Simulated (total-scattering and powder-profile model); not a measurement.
# Peak widths in the powder pattern of CsSb₂F₁₁: size and strain

CsSb₂F₁₁ (space group P2₁/c, No. 14), a = 7.670 Å, b = 14.127 Å, c = 9.439 Å and β = 114.5° (computed by DFT). The lines were simulated for Cu Kα₁ and Kα₂ radiation with everything equal but the crystallites: large ones, ones of 100 nm and 8 nm, and ones with a microstrain of 0.2 %. The left panel shows the shape that the simulation gives one line, without its neighbours; the right one shows the widths of all lines. All widths are those of the Kα₁ line alone; the Kα₂ line beside it widens the peak that is measured.

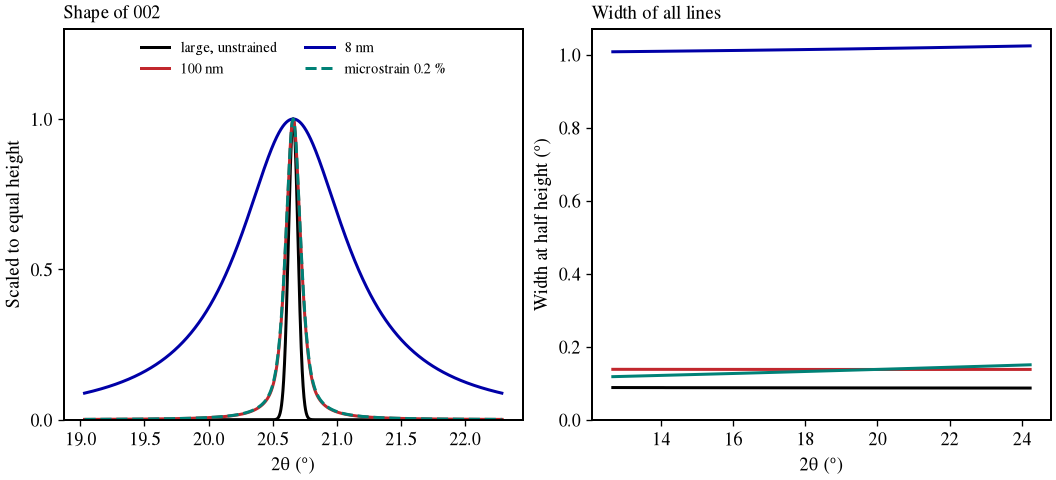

(002) at 20.7° is 0.087° wide for large, unstrained crystallites, which is the instrument's share, and 1.018° for crystallites of 8 nm. Scherrer's formula D = 0.9λ/(β cos θ), with the difference of 0.931° as β, gives 8.7 nm against the 8 nm put in; the two widths don't simply add, since the instrument's part is Gaussian and that of the size Lorentzian. Microstrain, a spread of the lattice constants, broadens lines by 4ε tan θ and so acts most at high angles (0.118° to 0.150° wide over this range at 0.2 %), while the size broadens them by 1/cos θ, nearly evenly at low angles. That difference tells the two apart. The structure is taken as given: this run doesn't tell whether it is the form that the compound takes at room conditions.
